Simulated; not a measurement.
# Screening in AlAs (F-43m)

How strongly does AlAs (F-43m) screen? Routes: perturbation theory, a sum over states and the RPA step of G0W0.

Main program and level: unnamed code; linear response on PBE, plane waves, PAW.

### 1. The starting structure

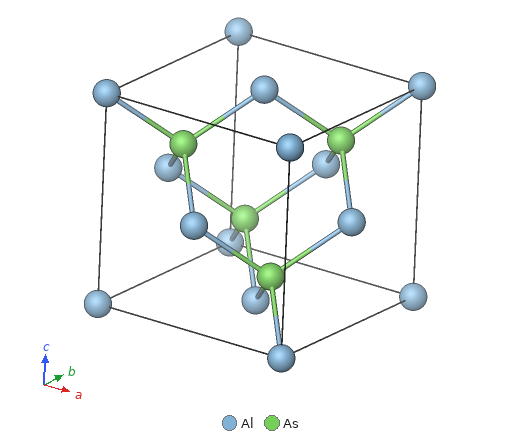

The starting structure, seen from a free direction (aluminium light blue, arsenic green). This picture shows the conventional cell, with its axes. Bonds to atoms that aren't drawn are left out. Some periodic images of atoms are drawn too.

The cell and positions come from the Crystallography Open Database and are kept as given unless a step says otherwise.

### 2. Response to a homogeneous field

The response to a uniform field gives ε∞, a yardstick for the screening that GW builds on its mesh.

This step: dielectric response by perturbation theory, PBE, plane waves, PAW; PAW set soft_1.

The input, input.yaml:

```yaml
crystal:
  lattice:
    - [0.0, 2.8304, 2.8304]
    - [2.8304, 0.0, 2.8304]
    - [2.8304, 2.8304, 0.0]
  atoms:
    - { symbol: Al, position: [0.0, 0.0, 0.0] }
    - { symbol: As, position: [0.25, 0.25, 0.25] }
kpoints:
  mp_grid: { grid: [6, 6, 6] }
hamiltonian:
  xc: pbe
  pseudopotentials: { kind: paw, paw: { folder: soft_1 } }
scf:
  occupations: { method: fixed }
dielectric: {}
```

Started as:

```
dft run input.yaml --threads 3 --pin off --max-ram 92160MiB --backend cuda --events-out ev --progress --plain --runs-dir out --devices 1 --max-vram 13GiB
```

Numbers of over 12 decimals in the logs are rounded to 6 here.

Output:

```text
GPUs: using 1 of 1 available (devices: 1).
Engine: dft, x86_64-unknown-linux-gnu
Pseudopotentials: kind: paw
Pseudopotential: Al, paw, valence charge 3, recommended cutoff 420 eV (normal), soft_1/Al.paw
Pseudopotential: As, paw, valence charge 15, recommended cutoff 420 eV (normal), soft_1/As.paw
Functional definition: PBE
  parameter kappa = 0.804
  parameter beta = 0.066725
  exchange = pbe_x(kappa = kappa, mu = beta*pi^2/3)
  correlation = pbe_c(beta = beta)
device memory: the entry about to start is reckoned to put 0.9 GiB on a device that reports 55.4 GiB free (of which the cap on the GPU budget leaves the run 13.0 GiB)
GPU FFT provider: cuFFT
GPU libraries: cuBLAS 13.8.2, cuFFT 12.4.0, cuSOLVER 12.3.4
Crystal: 2 atoms, lattice volume = 45.350 Å³
Basis set: ecut = 420 eV, 893 PW (Γ), exchange–correlation on 54×54×54 points (8 copies of the dense FFT grid, shifted against one another)
Bands: 13, of which v1, the nominal top of the filled ones, is band 9 counted from 1 (8 counted from 0)
Symmetry: 24 space group operations
k-points: 46 of 216 (irreducible under 4 space group operations, time reversal used)
Non-local potential: Al, projectors of the file, l = 0: 2, l = 1: 2, l = 2: 1
Non-local potential: As, projectors of the file, l = 0: 2, l = 1: 2, l = 2: 3, l = 3: 1
PAW form: soft (Blöchl's): semilocal exchange-correlation on the pseudo side does not see the compensation charge
PAW one-centre angular grid: Al, 110 points (default); XC on 64 Gauss nodes
PAW one-centre angular grid: As, 590 points (default); XC on 64 Gauss nodes
Initial density: superposition of atomic densities (chi_scale 0.1, normalization cell, long waves kept (reshape's long-wave potential 0.00 eV rms))
Initial wavefunctions: pseudopotential atomic-orbital guess
GPU buffer pool allocated for 19683 grid points (all kernels)
GPU transforms: local potential and band sums: pruned to the plane-wave sphere, on 27×27×27
Functional: x = pbe(κ = 0.804, μ = 0.219515), c = pbe(β = 0.066725)
SCF iter   1: F=—  HF=-5394.730620 eV  |F-HF|=—  |Δ(HF+E_count)|=         —  Δρ=3.67e-2  dr2=6.87e-1  ethr=3.10e-3  ⟨swp⟩=4.0  Hψ=3080  notcnv=0  defer=68
preconditioner: auto → none  [insulator: Δε(μ)=1.808 eV  Ē_g=10.100 eV  n_scr=14 (ndim 8)  ℏωp=15.6 eV  f_vac=0.000  ε∞_Penn≈3.4]
SCF iter   2: F=—  HF=-5394.611212 eV  |F-HF|=—  |Δ(HF+E_count)|=   1.19e-1  Δρ=1.68e-2  dr2=9.55e-2  ethr=3.10e-3  ⟨swp⟩=2.0  Hψ=1084  notcnv=0  defer=79
SCF iter   3: F=—  HF=-5394.602229 eV  |F-HF|=—  |Δ(HF+E_count)|=   8.98e-3  Δρ=4.21e-3  dr2=9.19e-3  ethr=5.31e-4  ⟨swp⟩=3.0  Hψ=1115  notcnv=0  defer=81
SCF iter   4: F=—  HF=-5394.599553 eV  |F-HF|=—  |Δ(HF+E_count)|=   2.68e-3  Δρ=8.34e-4  dr2=1.65e-4  ethr=5.10e-5  ⟨swp⟩=2.0  Hψ=1112  notcnv=0  defer=84
SCF iter   5: F=—  HF=-5394.599593 eV  |F-HF|=—  |Δ(HF+E_count)|=   4.02e-5  Δρ=1.97e-4  dr2=7.01e-6  ethr=9.16e-7  ⟨swp⟩=2.1  Hψ=823  notcnv=0  defer=84
SCF iter   6: F=—  HF=-5394.599600 eV  |F-HF|=—  |Δ(HF+E_count)|=   6.77e-6  Δρ=2.28e-5  dr2=1.23e-7  ethr=3.89e-8  ⟨swp⟩=2.1  Hψ=740  notcnv=0
SCF iter   7: F=—  HF=-5394.599631 eV  |F-HF|=—  |Δ(HF+E_count)|=   3.17e-5  Δρ=1.67e-6  dr2=1.37e-9  ethr=6.85e-10  ⟨swp⟩=2.0  Hψ=1012  notcnv=0
SCF iter   8: F=-5394.599631 eV  HF=-5394.599631 eV  |F-HF|=3.00e-11  |Δ(HF+E_count)|=   1.76e-9  Δρ=1.99e-7  dr2=1.34e-11  ethr=1.00e-12  ⟨swp⟩=4.3  Hψ=2532  notcnv=0
SCF 1 converged in 8 iterations: F = -5394.599631 eV  dr2 = 1.34e-11
  greatest PAW one-centre occupation: 0.999 electrons in one spin orbital (limit 2), on the As atom at site 1 (counted from 0), in its partial waves of l = 2
the response reads at least the filled bands of the reference SCF and the lowest empty band at each k-point, and that SCF's band table does not vouch for those bands. The notice of the band table in this run's record says why
device memory: the entry about to start is reckoned to put 0.3 GiB on a device that reports 61.3 GiB free (of which the cap on the GPU budget leaves the run 13.0 GiB)
NSCF: frozen V_eff on 1 k-points
device memory: the entry about to start is reckoned to put 0.3 GiB on a device that reports 60.1 GiB free (of which the cap on the GPU budget leaves the run 13.0 GiB)
NSCF: frozen V_eff on 1 k-points
device memory: the entry about to start is reckoned to put 0.1 GiB on a device that reports 60.6 GiB free (of which the cap on the GPU budget leaves the run 13.0 GiB)
device memory: the entry about to start is reckoned to put 0.7 GiB on a device that reports 60.6 GiB free (of which the cap on the GPU budget leaves the run 13.0 GiB)
DFPT response loops at Γ: preconditioner auto → none (the input reference at scf.mixing.eps_inf says where Resta's filter doesn't serve); β = 0.50; Broyden in place of MSR1
── the response to a field inside a basis, on 6×6×6 k-points: an SCF that follows is theirs, and a resumed run solves both again ──
device memory: the entry about to start is reckoned to put 0.2 GiB on a device that reports 59.6 GiB free (of which the cap on the GPU budget leaves the run 13.0 GiB)
GPU FFT provider: cuFFT
GPU libraries: cuBLAS 13.8.2, cuFFT 12.4.0, cuSOLVER 12.3.4
Bands: 10, of which v1, the nominal top of the filled ones, is band 9 counted from 1 (8 counted from 0)
k-points: 28 of 216 (irreducible under 6 space group operations, time reversal used)
Initial density: handed on by an earlier stage of this run
Initial wavefunctions: pseudopotential atomic-orbital guess (no wavefunctions were taken with the density)
GPU buffer pool allocated for 19683 grid points (all kernels)
GPU transforms: band sums: pruned to the plane-wave sphere, on 27×27×27
Eigensolver: Dense (28 Hₖ)
SCF iter   1: F=—  HF=-5394.610197 eV  |F-HF|=—  |Δ(HF+E_count)|=         —  Δρ=3.11e-4  dr2=7.22e-5  ethr=1.00e-1
preconditioner: auto → none  [insulator: Δε(μ)=1.763 eV  Ē_g=7.706 eV  n_scr=14 (ndim 8)  ℏωp=15.6 eV  f_vac=0.005  ε∞_Penn≈5.1]
SCF iter   2: F=—  HF=-5394.610181 eV  |F-HF|=—  |Δ(HF+E_count)|=   1.58e-5  Δρ=1.12e-4  dr2=5.09e-6  ethr=4.01e-7
SCF iter   3: F=—  HF=-5394.610182 eV  |F-HF|=—  |Δ(HF+E_count)|=   3.75e-7  Δρ=4.23e-5  dr2=8.46e-7  ethr=2.83e-8
SCF iter   4: F=-5394.610182 eV  HF=-5394.610182 eV  |F-HF|=1.51e-8  |Δ(HF+E_count)|=   2.61e-7  Δρ=7.24e-6  dr2=1.67e-8  ethr=4.70e-9
SCF 1 converged in 4 iterations: F = -5394.610182 eV  dr2 = 1.67e-8
device memory: the entry about to start is reckoned to put 0.1 GiB on a device that reports 59.3 GiB free (of which the cap on the GPU budget leaves the run 13.0 GiB)
device memory: the entry about to start is reckoned to put 0.3 GiB on a device that reports 58.7 GiB free (of which the cap on the GPU budget leaves the run 12.9 GiB)
DFPT response loops at Γ: mixed as the last ones told, above
SCF converged after 8 iterations
Free energy (F): -5394.599631 eV
Harris-Foulkes:  -5394.599631 eV  (|F-HF|=3.00e-11)
Internal energy: -5394.599631 eV  (E = F + TS)
E sigma→0 (E₀):  -5394.599631 eV
Fermi energy:    6.115004 eV
--- Per-component energies (eV) ---
  E_band       = -270.860452
  E_kinetic    = 121.029800
  E_local      = -2380.034667  (includes V_loc(G=0)·N_el)
  E_nonlocal   = -383.159434
  E_hartree    = 1295.266746
  E_xc         = -108.382156
  E_vxc        = -103.297320  (∫ρ·V_xc dr)
  E_paw        = -2482.983857  (= ΣΔE_a)
  E_vpaw       = -115.932554  (= ΣTr[D̂ρ^β])
  E_aug_tail   = -0.000005  (compensation charges beyond the density's cutoff)
  E_ewald      = -1456.336059
  E_smearing   = -0.000000  (= −TS)
  E_closure    = -0.000000  (closes the sum)
  Σ components = -5394.599631   (vs F -5394.599631, Δ=0.00e0)
--- Band table (eV; the first three rows and the last of 46) ---
  k-point 0: bands = [... 5 lower, -5.7466, 6.1150, 6.1150, 6.1150, 8.1705, 10.4150, 10.4150, 10.4150]
  k-point 1: bands = [... 5 lower, -5.4790, 4.0230, 5.8534, 5.8534, 8.9454, 10.8500, 10.8500, 11.3153]
  k-point 2: bands = [... 5 lower, -4.8021, 1.6316, 5.4546, 5.4546, 8.4900, 10.9857, 10.9857, 13.6178]
  k-point 45: bands = [... 5 lower, -3.9196, 1.0028, 2.9514, 4.0955, 10.0511, 10.7106, 12.8330, 13.5327]
--- Dielectric response (ions clamped): 3 representative field directions + reference, inside a basis on a mesh of 216 k-points (Σ response iterations 12) ---
  ε∞ (high-frequency dielectric tensor):
        9.280490    -0.000000     0.000000
       -0.000000     9.280490     0.000000
        0.000000     0.000000     9.280490
  Born effective charges Z* (e; rows j = field, columns β = displacement):
    site 0:
         2.13758   -0.00000   -0.00000
         0.00000    2.13758   -0.00000
        -0.00000    0.00000    2.13758
    site 1:
        -2.13758    0.00000    0.00000
        -0.00000   -2.13758    0.00000
         0.00000   -0.00000   -2.13758
  Z* charge neutrality: 3.990e-3 e pre-enforcement
  solved inside a basis spanned on kpoints, on 6×6×6 k-points, its susceptibility summed on 10×10×10: ε∞ is read to err by 3.8e-2, Z* by 2.0e-2 e (field_mesh: kpoints solves on kpoints); Z* is corrected for what the basis lacks
```

The job ended after 15 s (1 × NVIDIA H100 80GB HBM3 (shared by 6 runs) with 3 threads of AMD EPYC 7R13 (Zen 3), shared host; peak memory 1 GiB).

Numbers from this step:

```
stated error of ε∞ : 0.038
```

One over ε∞ averages 0.11, well under the quarter of exact exchange in PBE0, which by this rule of thumb may open the gap too far.

High-frequency dielectric tensor:

```
9.28 0.00 0.00
0.00 9.28 0.00
0.00 0.00 9.28
```

Born effective charge (e), principal values of the symmetric part by kind of site:

```tsv
atom	atoms with these values	low	middle	high	mean
Al1	1	2.14	2.14	2.14	2.14
As2	1	-2.14	-2.14	-2.14	-2.14
```

In full for Al1:

```
2.14 0.00 0.00
0.00 2.14 0.00
0.00 0.00 2.14
```

### 3. Independent-particle spectrum

The independent-particle spectrum shows where the oscillator strength lies, before excitons and local fields.

This step: independent-particle optics on PBE, plane waves, PAW; PAW set soft_1.

input.yaml, the sections that differ from step 2:

```yaml
kpoints:
  mp_grid: { grid: [8, 8, 8] }
scf:
  occupations: { method: fixed }
  n_extra_bands: 31
output:
  optics: { e_range: [0, 25], de: 0.1, sigma: 0.2 }
# crystal, hamiltonian: as in step 2
# dielectric: removed
```

Output:

```text
[...]
GPUs: using 1 of 1 available (devices: 1).
[...]
GPU FFT provider: cuFFT
GPU libraries: cuBLAS 13.8.2, cuFFT 12.4.0, cuSOLVER 12.3.4
Crystal: 2 atoms, lattice volume = 45.350 Å³
Basis set: ecut = 420 eV, 893 PW (Γ)
Bands: 40, of which v1, the nominal top of the filled ones, is band 9 counted from 1 (8 counted from 0)
[... 1 set-up line as in the run before ...]
[...]
k-points: 29 of 512 (time reversal used)
[...]
GPU buffer pool allocated for 19683 grid points (all kernels)
[...]
SCF iter   1: F=—  HF=-5394.738720 eV  |F-HF|=—  |Δ(HF+E_count)|=         —  Δρ=3.66e-2  dr2=6.79e-1  ethr=3.10e-3  ⟨swp⟩=4.0  Hψ=4229  notcnv=0  defer=703
[...]
SCF iter   9: F=-5394.610024 eV  HF=-5394.610024 eV  |F-HF|=9.09e-13  |Δ(HF+E_count)|=  2.73e-12  Δρ=2.16e-8  dr2=3.31e-13  ethr=1.00e-12  ⟨swp⟩=10.8  Hψ=8627  notcnv=0
SCF 1 converged in 9 iterations: F = -5394.610024 eV  dr2 = 3.31e-13
[...]
Optics k sum: 0 of 29 k-points
Optics k sum: 2 of 29 k-points
[...]
Optics k sum: 29 of 29 k-points
[...]
SCF converged after 9 iterations
Free energy (F): -5394.610024 eV
[...]
Internal energy: -5394.610024 eV  (E = F + TS)
E sigma→0 (E₀):  -5394.610024 eV
Fermi energy:    6.109830 eV
[...]
--- Band table (eV; the first three rows and the last of 29) ---
  k-point 0: bands = [... 5 lower, -5.7517, 6.1098, 6.1098, 6.1098, 8.1663, 10.4135, 10.4135, 10.4135, ... 27 higher]
  k-point 1: bands = [... 5 lower, -5.5992, 4.6870, 5.9498, 5.9498, 8.9120, 10.6947, 10.6947, 10.8166, ... 27 higher]
  k-point 2: bands = [... 5 lower, -5.1761, 2.7320, 5.6336, 5.6336, 8.7349, 11.0344, 11.0344, 12.5669, ... 27 higher]
  k-point 28: bands = [... 5 lower, -3.7583, 1.0346, 2.9419, 3.2974, 10.4384, 11.7612, 11.8253, 12.1765, ... 27 higher]
```

Run time: 9.8 s. Hardware: 1 × NVIDIA H100 80GB HBM3 (shared by 6 runs) with 3 threads; peak memory 1.1 GiB.

This step gave:

| Property | Result |
| --- | --- |
| ε∞ without local fields (xx, yy, zz) | 9.875, 9.875, 9.875 |
| electrons in the f-sum (xx, yy, zz) | 8.961, 8.961, 8.961 |
| bands in the explicit sum (the static value is completed to all bands) | 40 |

The sum gives ε∞ = 9.87 without local fields.

The ε₂, xx=yy=zz has structure finer than the step of the table below, so its rows give means over 1 eV, whole bins alone (the curve runs from 0 to 25 eV). Peaks (eV: height): 4.2: 35.9.

Independent particles, no local fields, Gaussian width 0.2 eV. Table of ε₂, xx=yy=zz by photon energy; means over each step:

```tsv
photon energy (eV)	ε₂, xx=yy=zz
1	0
2	0.293
3	6.38
4	23.7
5	14.7
6	8.58
7	4.36
8	2.78
9	1.74
10	1.13
11	0.656
12	0.449
13	0.340
14	0.302
15	0.292
16	0.209
17	0.167
18	0.176
19	0.125
20	0.105
21	0.0904
22	0.0766
23	0.0742
24	0.0687
```

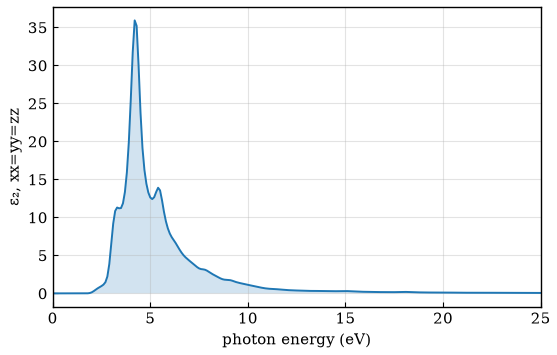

ε₂, xx=yy=zz, plotted against photon energy.

The loss function, xx=yy=zz has structure finer than the step of the table below, so its rows give means over 2 eV, whole bins alone (the curve runs from 0 to 25 eV). Peaks (eV: height): 16.4: 5.30.

Independent particles, no local fields, Gaussian width 0.2 eV. Table of loss function, xx=yy=zz by photon energy; means over each step:

```tsv
photon energy (eV)	loss function, xx=yy=zz
2	0.00238
4	0.0321
6	0.0798
8	0.140
10	0.213
12	0.452
14	1.72
16	4.20
18	2.48
20	0.825
22	0.351
24	0.223
```

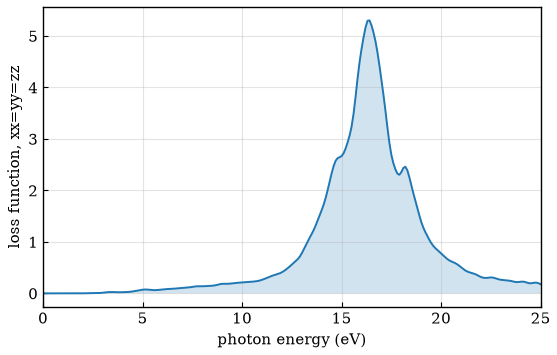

Loss function, xx=yy=zz, plotted against photon energy.

### 4. RPA screening from the G0W0 run

G0W0 replaces the xc potential by the self-energy, built once from these orbitals. Only a window of levels is corrected, while the sums run over the empty bands that the input names. This step takes PAW set soft_1 files.

This step: G0W0 on PBE, plane waves, PAW; PAW set soft_1.

input.yaml, the sections that differ from step 3:

```yaml
kpoints:
  mp_grid: { grid: [6, 6, 6] }
scf:
  occupations: { method: fixed }
gw:
  n_empty_bands: 291
  ecut_chi: 200.0
  qp_bands: [v2, c2]
  qp_kpoints: band_edges
  screening: { model: contour_deformation }
# crystal, hamiltonian: as in step 3
# output: removed
```

Output:

```text
GPUs: using 1 of 1 available (devices: 1).
[...]
GPU FFT provider: cuFFT
GPU libraries: cuBLAS 13.8.2, cuFFT 12.4.0, cuSOLVER 12.3.4
Crystal: 2 atoms, lattice volume = 45.350 Å³
Basis set: ecut = 420 eV, 893 PW (Γ)
Bands: 13, of which v1, the nominal top of the filled ones, is band 9 counted from 1 (8 counted from 0)
[... 1 set-up line as in the run before ...]
[...]
k-points: 16 of 216 (time reversal used)
[...]
1    11     10.8499    -6.6583    -4.5212   -11.3340  0.7579    11.0049    11.0045  root
[...]
12     8      3.9487   -15.3626     1.9182   -12.6169  0.7457     3.1079     3.1212  root
    12     9      3.9487   -15.3626     1.9182   -12.6169  0.7457     3.1079     3.1212  root
    12    10      7.5569    -5.5225    -3.6571    -9.1299  0.7895     7.5072     7.5072  root
    12    11      8.4168    -6.5275    -3.7421   -10.3137  0.7860     8.4609     8.4609  root
[key lines of the parts left out:]
SCF converged after 7 iterations
Free energy (F): -5394.599630 eV
Fermi energy:    6.114961 eV
```

The job ended after 33 s (1 × NVIDIA H100 80GB HBM3 (shared by 6 runs) with 3 threads; peak memory 1.4 GiB).

This step gave:

* bands summed: 300
* RPA ε∞ on this mesh (eigenvalues): 10.13, 10.13, 10.13
* plane waves in the screening matrix: 283
* G0W0 gap on the mesh: 2.162 eV
* k of the valence top: 0, 0, 0
* k of the conduction bottom: 0, -0.5, -0.5
* starting gap on the mesh: 1.442 eV
* least direct G0W0 gap on the computed points: 3.040 eV

The gap on the mesh goes from 1.44 eV to 2.16 eV, a correction of +0.72 eV. Between the two edge states, bare exchange in place of the xc potential would open the gap by 5.43 eV, and correlation takes back 4.71 eV.

Mean over the mesh in bins of 0.25 1/Å. The static inverse dielectric function, diagonal by length of q+G:

```tsv
length of q+G (Å⁻¹)	static inverse dielectric function, diagonal
0.34	0.159
1.03	0.347
1.76	0.560
2.50	0.737
3.25	0.847
4.25	0.937
5.00	0.966
5.76	0.981
6.50	0.989
7.18	0.994
```

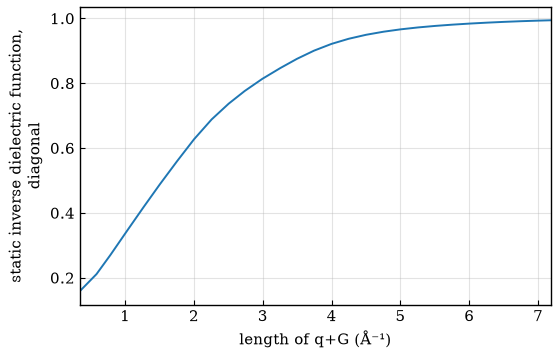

Static inverse dielectric function, diagonal against length of q+G.

### 5. The values together

Times are wall times on 1 × NVIDIA H100 80GB HBM3 (shared by 6 runs) with 3 threads of AMD EPYC 7R13 (Zen 3), shared host, good to a factor of about two.

```tsv
method	mesh	ε∞, low	middle	high	mean	time
perturbation theory (local fields and xc kernel)	6×6×6 (response on 216 points)	9.28	9.28	9.28	9.28	15 s
sum over states (no local fields)	8×8×8	9.87	9.87	9.87	9.87	9.8 s
RPA with local fields, on the GW mesh	6×6×6	10.13	10.13	10.13	10.13	33 s
```

### 6. Outcome

- perturbation theory (local fields and xc kernel): 9.28, 9.28, 9.28
- sum over states (no local fields): 9.87, 9.87, 9.87
- RPA with local fields, on the GW mesh: 10.13, 10.13, 10.13

In words: Mean Born effective charge: Al1 2.14, As2 -2.14 e. The ε₂, xx=yy=zz has its highest peak at 4.2 eV. The loss function, xx=yy=zz has its highest peak at 16.4 eV. The sum without local fields gives 9.87 in the mean against 9.28 by perturbation theory; local fields lower ε∞ and the xc kernel gives part of it back, though the sum also carries the error of its own mesh. The RPA values on the 6×6×6 mesh average 1.09 times those of perturbation theory (means 10.13 and 9.28). Without the xc kernel RPA should lie a little lower; it lies higher here. Perturbation theory sums its response on a denser mesh of its own, so the coarser sum of the GW run is the likely cause. PBE usually puts the gap too low, which tends to raise ε∞. Ions are clamped, so the lattice part of the static constant is not in these numbers.

[Paths, hosts, dates, memory and timing lines, banners, echoed tables and standing remarks are left out of the program output.]

[Logs are printed without paths, hosts, clocks, repeated set-up lines and the standing remarks that a program may print on its own settings, such as how far it seeks lower states.]

[Runs of the session that timed out or met a known fault of the program may be left out.]

[Cells called generated may have been cut or substituted from an entry of the Crystallography Open Database or the Materials Project.]

[Hosts, paths, dates, database ids (printed as entryN), source tags and the programs' standing remarks are cut or masked in the printed files.]
